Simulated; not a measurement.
**NH₃: geometry relaxation**

NH₃, computed with RKS PBE0-D4/def2-TZVP.

Figures and captions count atoms from 1; the log counts them from 0 in places.

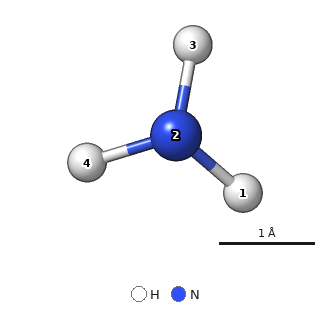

The starting structure (ball-and-stick view, seen on its broad side; atoms are numbered from 1 in the order of the input).

## The input
```yaml
crystal:
  periodic: [false, false, false]
  atoms:
    - {symbol: H, position_ang: [0.256284, -0.534556, 1.772255]}
    - {symbol: N, position_ang: [0.185264, 0.497335, 1.846190]}
    - {symbol: H, position_ang: [-0.414474, 0.703635, 2.638266]}
    - {symbol: H, position_ang: [1.102767, 0.906743, 1.981435]}
basis:
  gaussian: {orbitals: def2-TZVP}
hamiltonian: {xc: pbe0, dispersion: d4}
relax: {f_tol: 0.005, max_steps: 200}
```

Machine: 4 CPU threads, shared host.

Launch command:
```bash
dft run in.yaml --threads 4 --pin off --events-out ev --progress --plain --max-ram 46080MiB --backend cpu
```

## Output
```
Functional definition: PBE0
  name "PBE0"
  cite "Adamo & Barone, J. Chem. Phys. 110, 6158 (1999) doi:10.1063/1.478522"
  cite "Perdew, Burke & Ernzerhof, Phys. Rev. Lett. 77, 3865 (1996) doi:10.1103/PhysRevLett.77.3865"
  parent pbe
  parameter a = 0.25
  parameter kappa = 0.804
  parameter beta = 0.06672455060314922
  exchange = (1 - a)*pbe_x(kappa = kappa, mu = beta*pi^2/3) + a*exact_x
  correlation = pbe_c(beta = beta)
287 factors; their error is unknown
mean field evaluation 1: about -1532.4531 eV, gradient 5.4e1 eV
mean field evaluation 2: about -1527.8656 eV, gradient 6.8e1 eV
mean field evaluation 4: about -1537.7737 eV, gradient 1.2e-1 eV
mean field evaluation 8: about -1537.7718 eV, gradient 2.2e-1 eV
mean field -1537.77188556 eV, -56.5120744551 hartree, gradient 1.3e-5 eV, S^2 0.000000; 0 other end points of the search recorded, 0 dependent functions left out
the calculation of the forces begins
reference -1537.77190206 eV, -56.5120750613 hartree; 5, 5 occupied and 44, 44 virtual orbitals, 287 factors
relax step   1: F+E_penalty+E_count = -1537.78101554 eV  Δ(F+E_penalty+E_count) = +0.000e0 eV  max|allowed force component| = 1.127e0 eV/Å  Δτ_max = 0.0000 Å  (22 SCF iters, accepted)
these checks for a lower state are left out or cut short: starts, cluster_reference, orbital_swaps, neighbouring_geometries, increment
287 factors; their error is unknown
mean field evaluation 16: about -1537.7928 eV, gradient 1.6e0 eV
mean field -1537.79625714 eV, -56.5129700941 hartree, gradient 8.6e-6 eV, S^2 0.000000; 0 other end points of the search recorded, 0 dependent functions left out
the calculation of the forces begins
reference -1537.79627350 eV, -56.5129706952 hartree; 5, 5 occupied and 44, 44 virtual orbitals, 287 factors
relax step   2: F+E_penalty+E_count = -1537.80535783 eV  Δ(F+E_penalty+E_count) = -2.434e-2 eV  max|allowed force component| = 2.653e-1 eV/Å  Δτ_max = 0.0227 Å  (25 SCF iters, accepted)
these checks for a lower state are left out or cut short: starts, cluster_reference, orbital_swaps, neighbouring_geometries, increment
287 factors; their error is unknown
mean field -1537.79921371 eV, -56.5130787460 hartree, gradient 8.6e-6 eV, S^2 0.000000; 0 other end points of the search recorded, 0 dependent functions left out
the calculation of the forces begins
reference -1537.79922998 eV, -56.5130793441 hartree; 5, 5 occupied and 44, 44 virtual orbitals, 287 factors
relax step   3: F+E_penalty+E_count = -1537.80832594 eV  Δ(F+E_penalty+E_count) = -2.968e-3 eV  max|allowed force component| = 2.450e-2 eV/Å  Δτ_max = 0.0115 Å  (26 SCF iters, accepted)
these checks for a lower state are left out or cut short: starts, cluster_reference, orbital_swaps, neighbouring_geometries, increment
287 factors; their error is unknown
mean field evaluation 32: about -1537.7993 eV, gradient 2.2e-1 eV
mean field -1537.79931018 eV, -56.5130822914 hartree, gradient 8.6e-6 eV, S^2 0.000000; 0 other end points of the search recorded, 0 dependent functions left out
the calculation of the forces begins
reference -1537.79932644 eV, -56.5130828890 hartree; 5, 5 occupied and 44, 44 virtual orbitals, 287 factors
relax step   4: F+E_penalty+E_count = -1537.80842491 eV  Δ(F+E_penalty+E_count) = -9.897e-5 eV  max|allowed force component| = 5.989e-3 eV/Å  Δτ_max = 0.0023 Å  (25 SCF iters, accepted)
these checks for a lower state are left out or cut short: starts, cluster_reference, orbital_swaps, neighbouring_geometries, increment
287 factors; their error is unknown
mean field -1537.79931174 eV, -56.5130823487 hartree, gradient 8.6e-6 eV, S^2 0.000000; 0 other end points of the search recorded, 0 dependent functions left out
the calculation of the forces begins
reference -1537.79932800 eV, -56.5130829461 hartree; 5, 5 occupied and 44, 44 virtual orbitals, 287 factors
relax step   5: F+E_penalty+E_count = -1537.80842735 eV  Δ(F+E_penalty+E_count) = -2.437e-6 eV  max|allowed force component| = 9.836e-4 eV/Å  Δτ_max = 0.0004 Å  (26 SCF iters, accepted)
```

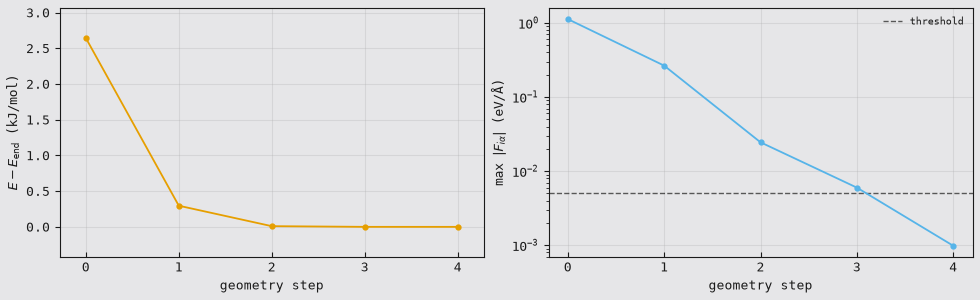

Progress of the relaxation, step by step (the first geometry is step 0 here and step 1 in the log).

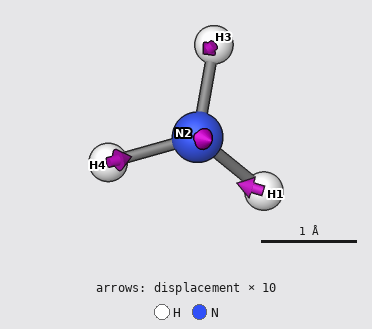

The starting structure with the displacements as pink arrows, magnified 10 times (ball-and-stick view, seen at a tilt). The two geometries are laid on each other by the best rigid fit. Over 4 geometry steps the energy falls by 2.64 kJ/mol. The largest force component goes from 1.1 to 0.00098 eV/Å. The largest move after the best rigid fit is that of H1, 0.031 Å. Largest moves by element: H 0.031 Å, N 0.029 Å. Distances before and after: H1–N2 1.037 → 1.013 Å. Among the angles that change: H1–N2–H4 110.5° → 107.1°. (Atoms are counted from 1 in the order of the input.)

```
287 factors; their error is unknown
mean field -1537.79931174 eV, -56.5130823487 hartree, gradient 8.6e-6 eV, S^2 0.000000; 1 other end points of the search recorded, 0 dependent functions left out
the calculation of the forces begins
reference -1537.79932800 eV, -56.5130829461 hartree; 5, 5 occupied and 44, 44 virtual orbitals, 287 factors
Total energy: -1537.80844360 eV, -56.5134179384 hartree
Atom 0 at     0.271905    -0.510003     1.782202 Å, force     0.000090    -0.000241     0.000228 eV/Å
Atom 1 at     0.167316     0.496276     1.823900 Å, force    -0.000384     0.000254    -0.000984 eV/Å
Atom 2 at    -0.396688     0.702941     2.639039 Å, force    -0.000191    -0.000064     0.000536 eV/Å
Atom 3 at     1.087307     0.883942     1.993005 Å, force     0.000485     0.000051     0.000219 eV/Å
Dipole moment:     0.144081    -0.128870     0.294856 e Å
```

## Trajectory as extended XYZ (Å, eV, eV/Å), 5 frames, from step=1 to step=5
```
4
Properties=species:S:1:pos:R:3:forces:R:3 step=1 energy=-1537.78102
H     0.2563   -0.5346    1.7723    0.1311   1.1268   0.1250
N     0.1853    0.4973    1.8462   -0.2376  -0.9425  -0.2035
H    -0.4145    0.7036    2.6383    0.2671   0.0375  -0.0654
H     1.1028    0.9067    1.9814   -0.1606  -0.2218   0.1439
4
Properties=species:S:1:pos:R:3:forces:R:3 step=2 energy=-1537.80536
H     0.2654   -0.5152    1.7798    0.0664   0.2429   0.0166
N     0.1757    0.4963    1.8343   -0.1688  -0.2653  -0.1444
H    -0.4044    0.7008    2.6373    0.0786   0.0561   0.0371
H     1.0931    0.8912    1.9868    0.0238  -0.0337   0.0907
4
Properties=species:S:1:pos:R:3:forces:R:3 step=3 energy=-1537.80833
H     0.2721   -0.5113    1.7804   -0.0047   0.0131   0.0214
N     0.1678    0.4948    1.8261    0.0144   0.0245  -0.0222
H    -0.3977    0.7048    2.6392    0.0066  -0.0222   0.0001
H     1.0876    0.8849    1.9925   -0.0163  -0.0154   0.0007
4
Properties=species:S:1:pos:R:3:forces:R:3 step=4 energy=-1537.80842
H     0.2718   -0.5101    1.7820    0.0012   0.0011   0.0018
N     0.1675    0.4961    1.8243   -0.0041   0.0002  -0.0060
H    -0.3969    0.7030    2.6390    0.0013  -0.0005   0.0018
H     1.0874    0.8841    1.9928    0.0016  -0.0008   0.0023
4
Properties=species:S:1:pos:R:3:forces:R:3 step=5 energy=-1537.80843
H     0.2719   -0.5100    1.7822    0.0001  -0.0002   0.0002
N     0.1673    0.4963    1.8239   -0.0004   0.0003  -0.0010
H    -0.3967    0.7029    2.6390   -0.0002  -0.0001   0.0005
H     1.0873    0.8839    1.9930    0.0005   0.0001   0.0002
```

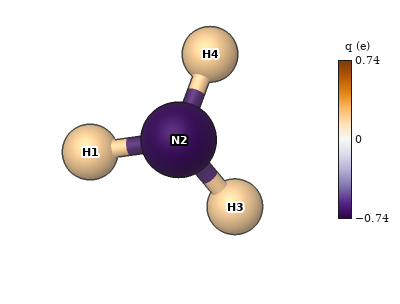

Mulliken charges, as the colour of each atom (ball-and-stick view, seen on its broad side; atoms are numbered from 1 in the order of the input; Mulliken charges depend strongly on the basis). By element: H +0.23 and N −0.70 e.

## Key numbers

- outcome: converged
- total energy: −1537.8084 eV
- mean-field energy: −1537.7993 eV
- dispersion energy: −0.0091 eV
- SCF solution under orbital rotations: stable
- largest force (length of the vector) at the end: 0.001 eV/Å
- dipole moment: 1.69 D
- wall time: 0.86 s (CPU time 2 s)
- peak memory: 0.86 GiB

Hardware used: 4 threads of AMD EPYC 7R13. The machine was shared, and the program was a development build.
